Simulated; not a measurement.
**Geometry relaxation, with input and output: SiC**

SiC (8 atoms in the cell), computed with DFT r2SCAN, scalar-relativistic, plane waves, PAW, no spin polarisation.

The structure derives from a Materials Project entry. It belongs to a series of runs on one base structure; here: 0 of 4 C sites taken by Sn, cell and atoms relaxed.

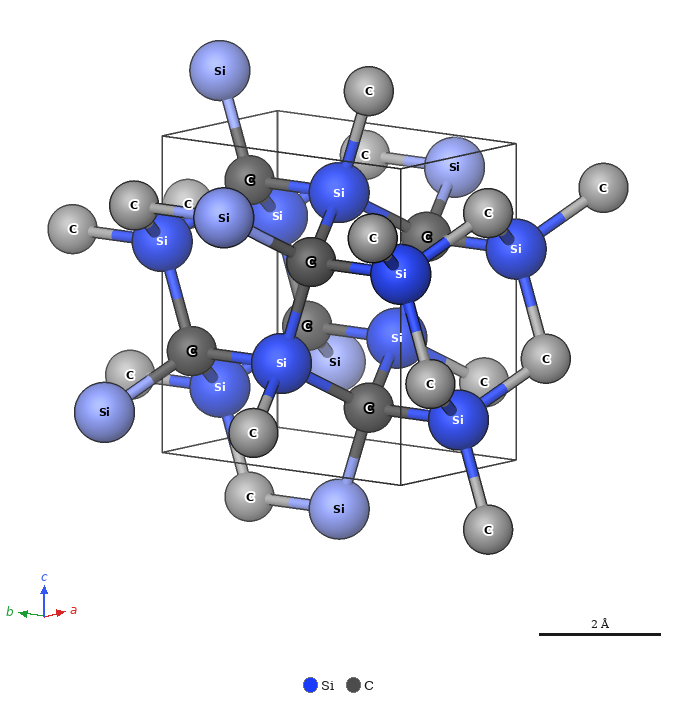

Figure 1. The structure as given in the input (ball-and-stick view of the cell of the calculation, seen at an oblique angle; neighbours outside the cell are drawn fainter). An atom can appear more than once, as a periodic image. Near neighbours in the periodic cell (some may lie outside the picture): Si has 4 C at 1.88 to 1.90 Å; C has 4 Si at 1.88 to 1.90 Å.

**Input**
```yaml
crystal:
  lattice:
    - [1.5376487874, 2.663285824, 0.0]
    - [0.0, 0.0, 5.0483410067]
    - [4.6129463623, -2.663285824, 0.0]
  atoms:
    - { symbol: Si, position: [0.5, 0.4996013828, 0.8333333333] }
    - { symbol: Si, position: [0.0, 0.4996013828, 0.3333333333] }
    - { symbol: Si, position: [0.5, 0.9996013828, 0.1666666667] }
    - { symbol: Si, position: [1.0, 0.9996013828, 0.6666666667] }
    - { symbol: C, position: [0.5, 0.8753986172, 0.8333333333] }
    - { symbol: C, position: [0.0, 0.8753986172, 0.3333333333] }
    - { symbol: C, position: [0.5, 0.3753986172, 0.1666666667] }
    - { symbol: C, position: [1.0, 0.3753986172, 0.6666666667] }
basis:
  ecutwfc: 500
kpoints:
  mp_grid: { grid: [10, 6, 6] }
hamiltonian:
  xc: r2scan
scf:
  occupations: { method: gaussian, width: 0.01 }
output:
  forces: true
  stress: true
  eigenvalues: true
  write_density: true
  write_potential: true
  elf: true
  volumetric_format: npy
relax:
  adjacent_minimum: "off"
  f_tol: 0.015
  max_steps: 60
  cell: { stress_tol: 0.15 }
```

Run on 1 thread of Intel Xeon @ 2.50GHz (Skylake/Cascade Lake), 189 GiB of memory available, shared host.

Run as:
```bash
dft run input.yaml --threads 1 --pin off --max-ram 2560MiB --backend cpu --events-out ev --progress --plain --runs-dir out
```

**The program's output**
```
Engine: dft, x86_64-unknown-linux-gnu
Pseudopotentials: kind: paw
Pseudopotential: Si, paw, valence charge 4, recommended cutoff 500 eV (meta_gga), Si.paw
Pseudopotential: C, paw, valence charge 4, recommended cutoff 500 eV (meta_gga), C.paw
Functional definition: r2SCAN
  parameter k0 = 0.174
  parameter k1 = 0.065
  parameter a1 = 4.9479
  exchange = r2scan_x(k0 = k0, k1 = k1, a1 = a1)
  correlation = r2scan_c
Crystal: 8 atoms, lattice volume = 82.696 Å³
Basis set: ecut = 500 eV, 2151 PW (Γ), exchange–correlation on 96×160×160 points (64 copies of the dense FFT grid, shifted against one another)
Bands: 24, of which v1, the nominal top of the filled ones, is band 16 counted from 1 (15 counted from 0)
Symmetry: 8 space group operations
Space group: P63mc (ITA 186), of the structure as read, at distance tolerance 4.4e-5 Å
k-points: 96 of 360 (time reversal used)
Non-local potential: Si, projectors of the file, l = 0: 2, l = 1: 2, l = 2: 2
Non-local potential: C, projectors of the file, l = 0: 2, l = 1: 2, l = 2: 1
PAW form: soft (Blöchl's): semilocal exchange-correlation on the pseudo side does not see the compensation charge
PAW frozen core: Si, regenerated for the run's functional (the file was generated under x = pbe(κ = 0.804, μ = 0.2195149727645171), c = pbe(β = 0.06672455060314922))
PAW frozen core: C, regenerated for the run's functional (the file was generated under x = pbe(κ = 0.804, μ = 0.2195149727645171), c = pbe(β = 0.06672455060314922))
PAW one-centre angular grid: Si, 302 points (default); XC on 160 Gauss nodes
PAW one-centre angular grid: C, 302 points (default); XC on 239 of its mesh's 2573 points in the sphere
Initial density: superposition of atomic densities (neutral atoms: chi_scale 0, normalization atom), corrected by the library's trained network
Initial wavefunctions: pseudopotential atomic-orbital guess
Functional: x = r2scan, c = r2scan; τ floored in thin density (d = 2e-4 eV/Å³)
SCF iter   1: F=—  HF=-3565.124433 eV  |F-HF|=—  |Δ(HF+E_count)|=         —  Δρ=5.83e-3  dr2=1.80e-2  dr2_τ=7.80e-1  ethr=1.77e-3  ⟨swp⟩=6.7  Hψ=13062  notcnv=0
preconditioner: auto → none  [insulator: Δε(μ)=2.662 eV  Ē_g=12.751 eV  σ=0.010 eV  W_gap=1.00  n_scr=10 (ndim 8)  ℏωp=23.1 eV  f_vac=0.000  D(μ)=0.00/eV (n_scr^D=0)  ε∞_Penn≈4.3]
SCF iter   2: F=—  HF=-3565.303687 eV  |F-HF|=—  |Δ(HF+E_count)|=   1.79e-1  Δρ=4.04e-3  dr2=7.29e-3  dr2_τ=1.35e-4  ethr=5.64e-5  ⟨swp⟩=3.0  Hψ=5521  notcnv=0  defer=310
SCF iter   3: F=—  HF=-3565.303512 eV  |F-HF|=—  |Δ(HF+E_count)|=   1.76e-4  Δρ=1.34e-3  dr2=1.36e-3  dr2_τ=2.32e-5  ethr=2.28e-5  ⟨swp⟩=2.0  Hψ=3943  notcnv=0  defer=310
SCF iter   4: F=—  HF=-3565.303604 eV  |F-HF|=—  |Δ(HF+E_count)|=   9.27e-5  Δρ=2.16e-4  dr2=2.26e-5  dr2_τ=7.01e-6  ethr=4.26e-6  ⟨swp⟩=2.0  Hψ=3928  notcnv=0  defer=310
SCF iter   5: F=—  HF=-3565.303600 eV  |F-HF|=—  |Δ(HF+E_count)|=   3.97e-6  Δρ=7.26e-5  dr2=2.58e-6  dr2_τ=7.85e-8  ethr=7.06e-8  ⟨swp⟩=2.0  Hψ=3483  notcnv=0  defer=310
SCF iter   6: F=—  HF=-3565.303601 eV  |F-HF|=—  |Δ(HF+E_count)|=   9.93e-7  Δρ=1.72e-5  dr2=1.49e-7  dr2_τ=2.11e-9  ethr=8.07e-9  ⟨swp⟩=2.0  Hψ=3530  notcnv=0  defer=310
SCF iter   7: F=-3565.303601 eV  HF=-3565.303601 eV  |F-HF|=3.89e-10  |Δ(HF+E_count)|=   4.61e-8  Δρ=3.77e-6  dr2=8.68e-9  dr2_τ=9.32e-11  ethr=3.13e-10  ⟨swp⟩=13.0  Hψ=15317  notcnv=0
SCF 1 converged in 7 iterations: F = -3565.303601 eV  dr2 = 8.68e-9
  greatest PAW one-centre occupation: 0.659 electrons in one spin orbital (limit 2), on the C atom at site 5 (counted from 0), in its partial waves of l = 0
relax step   1: F+E_penalty+E_count = -3565.30360135 eV  Δ(F+E_penalty+E_count) = +0.000e0 eV  max|allowed force component| = 1.160e-4 eV/Å  Δτ_max = 0.0000 Å  P = +0.000 GPa  Ω = 82.696 Å³  (7 SCF iters, dr2 threshold 1.00e-7 eV, accepted)
Initial density: handed on by an earlier stage of this run
Initial wavefunctions: pseudopotential atomic-orbital guess (no wavefunctions were taken with the density)
iter 1 solved again at ethr=8.98e-8 eV; its pass at ethr=3.10e-3 eV (dr2=2.87e-5 eV) is discarded
SCF iter   1: F=—  HF=-3565.303603 eV  |F-HF|=—  |Δ(HF+E_count)|=         —  Δρ=3.93e-6  dr2=8.28e-9  dr2_τ=1.03e-10  ethr=8.98e-8  ⟨swp⟩=3.3  Hψ=20078  notcnv=0
eigensolver tolerance schedule: the retry pair's looser diagonalisation over-reported the residual by 3466.71 of it (diagonalisation noise at 0.11 of the residual, at the tolerance the schedule requests for it); recorded, not acted on — ethr = c·dr2/N_el stays at c = 1.0e-1
preconditioner: auto → none  [insulator: Δε(μ)=2.693 eV  Ē_g=12.744 eV  σ=0.010 eV  W_gap=1.00  n_scr=10 (ndim 8)  ℏωp=23.1 eV  f_vac=0.000  D(μ)=0.00/eV (n_scr^D=0)  ε∞_Penn≈4.3]
SCF iter   2: F=—  HF=-3565.303601 eV  |F-HF|=—  |Δ(HF+E_count)|=   1.43e-6  Δρ=1.82e-6  dr2=1.35e-9  dr2_τ=6.30e-11  ethr=2.59e-11  ⟨swp⟩=3.0  Hψ=4647  notcnv=0
SCF iter   3: F=-3565.303601 eV  HF=-3565.303601 eV  |F-HF|=2.86e-11  |Δ(HF+E_count)|=  5.98e-10  Δρ=3.57e-7  dr2=5.31e-11  dr2_τ=9.18e-12  ethr=2.25e-12  ⟨swp⟩=6.8  Hψ=10913  notcnv=0
SCF 2 converged in 3 iterations: F = -3565.303601 eV  dr2 = 5.31e-11
relax step   2: F+E_penalty+E_count = -3565.30360135 eV  Δ(F+E_penalty+E_count) = -1.461e-9 eV  max|allowed force component| = 1.149e-4 eV/Å  Δτ_max = 0.0000 Å  P = +0.000 GPa  Ω = 82.696 Å³  stress off target by 1.17e-2 GPa  SCF on the basis re-selected at this cell (its energy is not comparable with the rows above)  (3 SCF iters)
```

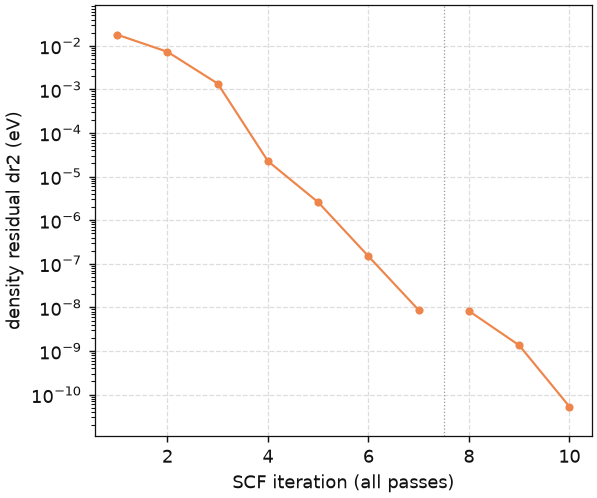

Figure 2. Convergence of the self-consistent field: density residual dr2 against the SCF iteration. The dotted lines part the SCF passes of the relaxation: geometry steps, rejected trials and re-solves on a re-selected basis. The passes take 7 and 3 iterations.

```
basis re-selected at this cell: Δ(F+E_penalty+E_count) = -1.461e-9 eV, ΔP = -0.000 GPa vs the last step (what re-selecting the basis moved, of the pressure what is left beyond the Pulay correction that the steps carried, after the strain that the cell walked since its last selection, with what the two solves' SCF thresholds leave and, on support functions, any second-order correction that the steps lacked; it is no measure of the basis error at this ecutwfc). This SCF's stress stands 1.17e-2 GPa from its target on what of the cell is left free (relax.cell.stress_tol is 1.50e-1 GPa) and its largest allowed force component is 1.15e-4 eV/Å (relax.f_tol is 1.50e-2 eV/Å): within both
SCF converged after 3 iterations
Free energy (F): -3565.303601 eV
Harris-Foulkes:  -3565.303601 eV  (|F-HF|=2.86e-11)
Internal energy: -3565.303601 eV  (E = F + TS)
E sigma→0 (E₀):  -3565.303601 eV
Fermi energy:    10.872013 eV
--- Per-component energies (eV) ---
  E_band       = 102.345903
  E_kinetic    = 544.445157
  E_local      = -417.926340  (includes V_loc(G=0)·N_el)
  E_nonlocal   = 201.364728
  E_hartree    = 131.738957
  E_xc         = -405.565363
  E_vxc        = -474.754085  (∫ρ·V_xc dr)
  E_paw        = -2481.137245  (= ΣΔE_a)
  E_vpaw       = -36.546274  (= ΣTr[D̂ρ^β])
  E_aug_tail   = 0.000033  (compensation charges beyond the density's cutoff)
  E_vtau       = 22.284694  (kinetic-family band-sum trace: ∫τ·v_τ [+ j·A + Jᵃ·Aᵃ] dr)
  E_ewald      = -1137.818701
  E_core_change = -0.404827  (= ΣΔE_core)
  E_smearing   = -0.000000  (= −TS)
  E_closure    = -0.000000  (closes the sum)
  Σ components = -3565.303601   (vs F -3565.303601, Δ=0.00e0)
--- Forces (eV/Å), atoms counted from 1 ---
  atom   1  Si    -0.00003409     0.00001968    -0.00011804
  atom   2  Si    -0.00003409     0.00001968    -0.00011804
  atom   3  Si     0.00003409    -0.00001968    -0.00011804
  atom   4  Si     0.00003409    -0.00001968    -0.00011804
  atom   5  C     -0.00004349     0.00002511     0.00011182
  atom   6  C     -0.00004349     0.00002511     0.00011182
  atom   7  C      0.00004349    -0.00002511     0.00011182
  atom   8  C      0.00004349    -0.00002511     0.00011182
  max |Σ_I F_I| component: 2.49e-5 eV/Å
--- Stress (GPa, compression-positive) ---
        0.005768       0.000968       0.000000
        0.000968       0.006885      -0.000000
        0.000000      -0.000000      -0.011688
  P = ⅓ Tr σ = 0.0003 GPa (0.003 kbar)
--- Band table (eV; the first three rows and the last of 96) ---
  k-point 0: bands = ["-6.8295", "-3.4337", "-3.2023", "-1.9354", "0.5324", "1.4594", "2.9786", "3.9044", "6.0500", "6.1651", "8.1429", "8.1429", "8.2704", "9.4123", "9.5254", "9.5254", "12.7465", "14.1793", "14.8910", "16.2740", "16.7163", "16.7163", "16.9817", "17.1636"]
  k-point 1: bands = ["-6.7046", "-4.0076", "-3.0969", "-1.6902", "0.6477", "1.4641", "3.3708", "3.7366", "6.1491", "6.6937", "7.4435", "7.9238", "8.3486", "9.0418", "9.3314", "9.4553", "12.9042", "14.3483", "15.3034", "16.2645", "16.7567", "16.9800", "17.0780", "17.2569"]
  k-point 2: bands = ["-6.3333", "-4.9219", "-2.7912", "-1.8369", "0.9837", "1.8418", "3.1026", "4.9516", "5.9101", "6.4377", "7.4268", "7.6411", "7.8733", "8.5701", "9.0377", "9.2240", "13.3593", "14.8971", "14.9171", "16.8589", "17.2148", "17.3143", "17.4667", "17.5023"]
  k-point 95: bands = ["-2.5681", "-2.5681", "-2.5681", "-2.5681", "0.9840", "0.9840", "0.9840", "0.9840", "6.9675", "6.9675", "6.9675", "6.9675", "7.0866", "7.0866", "7.0866", "7.0866", "13.2377", "13.2377", "13.2377", "13.2377", "15.3136", "15.3136", "15.3136", "15.3136"]
--- Relaxed structure (1 steps of the walk, 1 accepted, 1 SCFs on fresh bases) ---
  F+E_penalty+E_count = -3565.30360135 eV   max|allowed force component| = 1.149e-4 eV/Å   (the final SCF, on the basis selected at the relaxed cell)
  cell:  # Å, volume = 82.6958 Å³
    - [1.5376487873989857, 2.6632858240005857, 0.0]
    - [0.0, 0.0, 5.0483410067]
    - [4.6129463622989855, -2.6632858240017567, 0.0]
  atoms:
    - { symbol: Si, position: [0.5, 0.49960138280000005, 0.8333333333000001] }
    - { symbol: Si, position: [2.7755575615628914e-17, 0.49960138280000005, 0.33333333330000003] }
    - { symbol: Si, position: [0.5, 0.9996013828000002, 0.16666666670000002] }
    - { symbol: Si, position: [1.0, 0.9996013828000002, 0.6666666667] }
    - { symbol: C, position: [0.5, 0.8753986172000001, 0.8333333333000001] }
    - { symbol: C, position: [2.7755575615628914e-17, 0.8753986172000001, 0.33333333330000003] }
    - { symbol: C, position: [0.5, 0.3753986172000001, 0.16666666670000002] }
    - { symbol: C, position: [1.0, 0.3753986172000001, 0.6666666667] }
```

**Trajectory as extended XYZ (Å, eV, eV/Å), 2 frames, from step=1 to step=2**
```
8
Lattice="1.5376 2.6633 0.0000 0.0000 0.0000 5.0483 4.6129 -2.6633 0.0000" Properties=species:S:1:pos:R:3:forces:R:3 step=1 energy=-3565.30360 pressure_GPa=0.00
Si    4.6129   -0.8878    2.5222    0.0000   0.0000  -0.0001
Si    1.5376   -0.8878    2.5222    0.0000   0.0000  -0.0001
Si    1.5376    0.8878    5.0463    0.0000   0.0000  -0.0001
Si    4.6129    0.8878    5.0463    0.0000   0.0000  -0.0001
C     4.6129   -0.8878    4.4193    0.0000   0.0000   0.0001
C     1.5376   -0.8878    4.4193    0.0000   0.0000   0.0001
C     1.5376    0.8878    1.8951    0.0000   0.0000   0.0001
C     4.6129    0.8878    1.8951    0.0000   0.0000   0.0001
8
Lattice="1.5376 2.6633 0.0000 0.0000 0.0000 5.0483 4.6129 -2.6633 0.0000" Properties=species:S:1:pos:R:3:forces:R:3 step=2 energy=-3565.30360 pressure_GPa=0.00
Si    4.6129   -0.8878    2.5222    0.0000   0.0000  -0.0001
Si    1.5376   -0.8878    2.5222    0.0000   0.0000  -0.0001
Si    1.5376    0.8878    5.0463    0.0000   0.0000  -0.0001
Si    4.6129    0.8878    5.0463    0.0000   0.0000  -0.0001
C     4.6129   -0.8878    4.4193    0.0000   0.0000   0.0001
C     1.5376   -0.8878    4.4193    0.0000   0.0000   0.0001
C     1.5376    0.8878    1.8951    0.0000   0.0000   0.0001
C     4.6129    0.8878    1.8951    0.0000   0.0000   0.0001
```

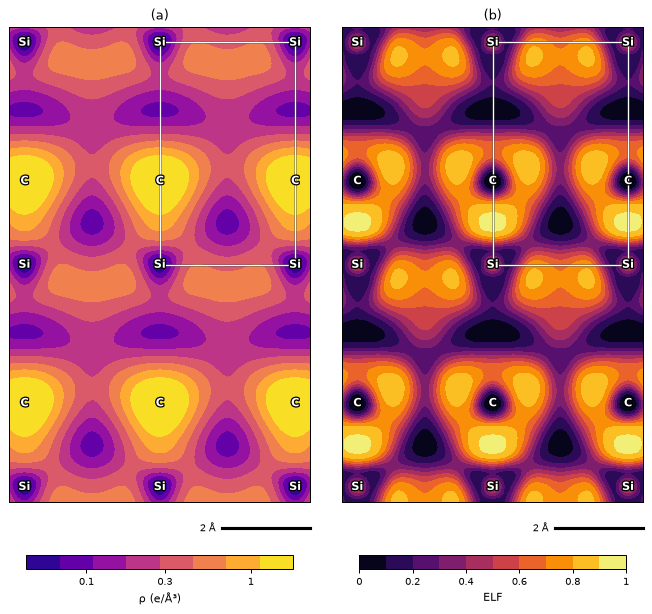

Figure 3. (a) valence electron density; (b) ELF on the (001) plane of the calculation cell. Atoms in the plane: Si and C. Si–C (1.90 Å): the density is about 0.88 e/Å³ at the midpoint; the ELF peaks at about 0.95 between the atoms, which marks a covalent bond. Away from the nuclei the density in this plane falls to 0.09 e/Å³ at its lowest. In a PAW calculation such maps are meaningful between the atoms, not at the nuclei.

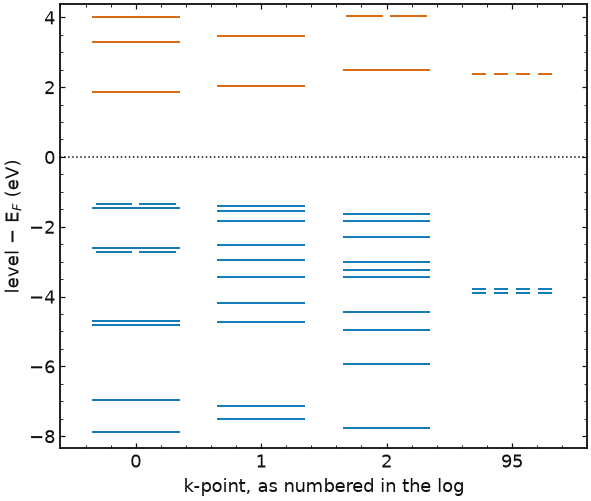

Figure 4. Kohn–Sham levels near the Fermi level (dotted) at the few k-points that the log prints; levels within 0.02 eV of each other stand side by side. Among these points the highest filled and lowest empty levels are 3.22 eV apart; the gap on the full mesh, 2.69 eV, has an edge at a point that isn't printed.

**Key numbers**

```csv
quantity,value
outcome,converged
space group (tolerance 0.01 Å),P6₃mc (186)
electrons treated,32
free energy,−3565.3036 eV
Fermi energy,10.872 eV
gap on the k-point mesh,2.69 eV
pressure,0.00 GPa
final volume,82.70 Å³
largest force (length of the vector) at the end,under 0.001 eV/Å
final cell,"a = 3.075 Å, b = 5.048 Å, c = 5.327 Å, α = 90.00°, β = 90.00°, γ = 90.00°"
wall time,2.3 min
peak memory,0.61 GiB
```
